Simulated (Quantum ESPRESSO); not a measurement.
# Atoms in CdCl₂

CdCl₂, trigonal, space group R3̄m (No. 166); a = 3.774 Å and c = 16.896 Å. The picture shows the structure after relaxing cell and atoms with LDA in Quantum ESPRESSO.

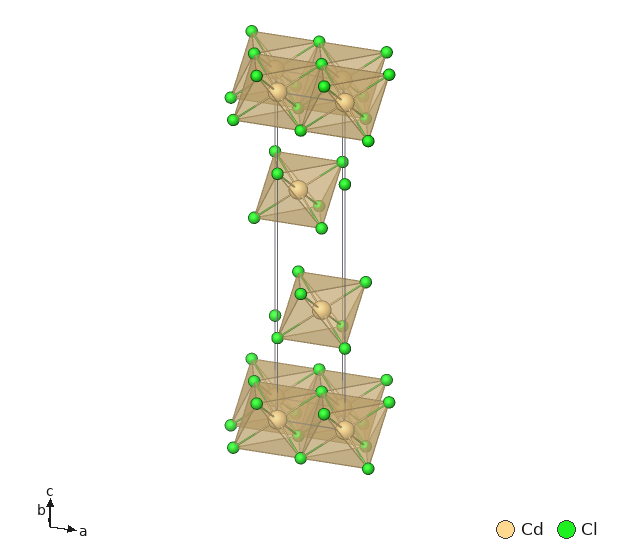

The Cd atoms sit inside the shaded polyhedra. The frame is the conventional cell. Atoms beyond the cell are drawn where they complete the neighbours of those inside.

Around each Cd lie six Cl, at the corners of an octahedron, 2.60 Å away. The CdCl₆ octahedra share edges with one another. Each Cl is bound to three Cd. The bonds drawn link the atoms into layers; none run from one layer to the next.

The conventional cell holds 3 formula units in 208.4 Å³, which makes a density of 4.38 g/cm³.

Run time: 4.9 min on 4 MPI ranks of Arm Neoverse V1, shared host (Quantum ESPRESSO's pw.x, cell relaxation, LDA, CdCl2, 3 atoms, k-mesh 6×6×6, cutoff 612.3 eV).

[This study's Quantum ESPRESSO runs used version 7.5.]
